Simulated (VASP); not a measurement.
# Which axis? Three views of PbAu₂

PbAu₂ (space group Pbcn, No. 60), a = 8.215 Å, b = 5.544 Å and c = 11.233 Å. Cell and atoms were relaxed with r²SCAN with rVV10 dispersion in VASP.

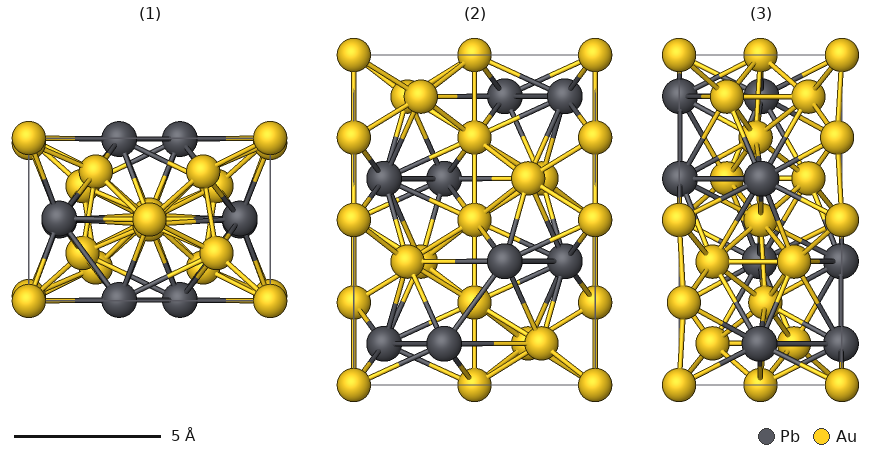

**Panel (1) looks down which axis?** Down c: its outline is spanned by a and b (8.22 by 5.54 Å), which the scale bar confirms.

**Panel (2) looks down which axis?** Down b: its outline is spanned by a and c (8.22 by 11.23 Å), which the scale bar confirms.

**Panel (3) looks down which axis?** Down a: its outline is spanned by b and c (5.54 by 11.23 Å), which the scale bar confirms.

Atoms that lie behind one another merge in such a view: the 37 balls drawn show at 29 places down a, 31 places down b and 25 places down c.

The run (VASP, cell relaxation, r2SCAN+rVV10, PbAu2, 24 atoms, k-mesh 3×4×2, cutoff 400 eV) took 75 min on 8 MPI ranks of Intel Xeon Platinum 8488C (Sapphire Rapids), shared host.
